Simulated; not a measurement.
# Infrared lines of MgS

MgS, hexagonal, space group P6₃mc (No. 186), with a = 3.984 Å and c = 6.356 Å. The modes were computed with LDA by linear response (a plane-wave cutoff of 420 eV and 6 × 6 × 4 k-points). Each line is drawn with a width of 6 cm⁻¹, chosen for the plot; the lines are those of transverse modes, and the longitudinal ones of polar modes lie higher.

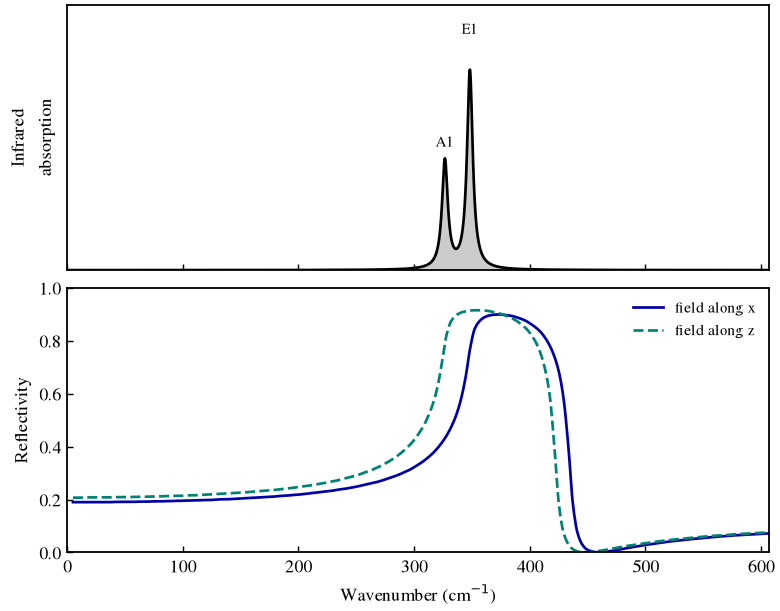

Of the 12 modes at the zone centre three are acoustic. The other 9 lie at six frequencies. The strongest infrared line is the E1 one at 348.2 cm⁻¹. With the field along x more than 80 % of the light is reflected from about 350 to 415 cm⁻¹: the reststrahlen band. The reflectivity treats each mode as an oscillator whose damping is assumed to be 2 % of its frequency.

```
frequency (cm⁻¹)  modes  infrared (strongest = 100)
            84.9      2                           0
           264.5      1                           0
           326.6      1                          54
           334.5      1                           0
           344.0      2                           0
           348.2      2                         100
```

This is not the usual form of MgS, which has the space group Fm3̄m.

Measured cost: 26 s on 4 threads of Arm Neoverse V1, shared host (DFPT phonons, LDA, MgS, 4 atoms, k-mesh 6×6×4, cutoff 420 eV).
